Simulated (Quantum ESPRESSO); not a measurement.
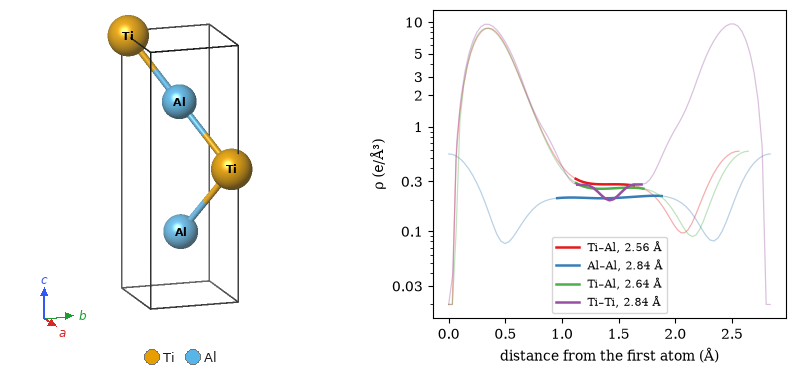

*TiAl. Valence electron density along straight lines between neighbouring atoms. Thin, pale parts lie inside the atomic spheres. The structure is drawn too.*

Space group P1; not relaxed (largest force 1.9 eV/Å); computed pressure about 3 GPa in this cell.

These are results of Kohn-Sham DFT of a periodic cell, PBE, SSSP 1.3 efficiency PBE (Quantum ESPRESSO), not measurements.

The density is the valence pseudo-density of a pseudopotential calculation; it isn't the true density close to the nuclei.

```yaml
crystal:
  lattice:
    - [2.83730, 0.00000, 0.00000]
    - [0.00000, 2.83730, 0.00000]
    - [0.00000, 0.00000, 8.11820]
  atoms:
    - { symbol: Ti, position: [0.10194, 0.04202, 0.99007] }
    - { symbol: Ti, position: [0.89806, 0.95798, 0.50993] }
    - { symbol: Al, position: [0.54525, 0.49327, 0.25077] }
    - { symbol: Al, position: [0.45475, 0.50673, 0.74923] }
```

Q: Compare the contacts.

A: Ti–Al (2.56 Å): ρ at the midpoint is about 0.28 e/Å³.
Al–Al (2.84 Å): ρ is about 0.21 e/Å³ halfway.
Ti–Al (2.64 Å): ρ at the midpoint is about 0.26 e/Å³.
Ti–Ti (2.84 Å): ρ is about 0.2 e/Å³ halfway.

The PBE single point behind this (4 atoms in its input) took 2.8 min of wall time on one thread of Intel Xeon Platinum 8488C (Sapphire Rapids). The host was shared with other jobs, which can slow a run. Quantum ESPRESSO was version 7.5.
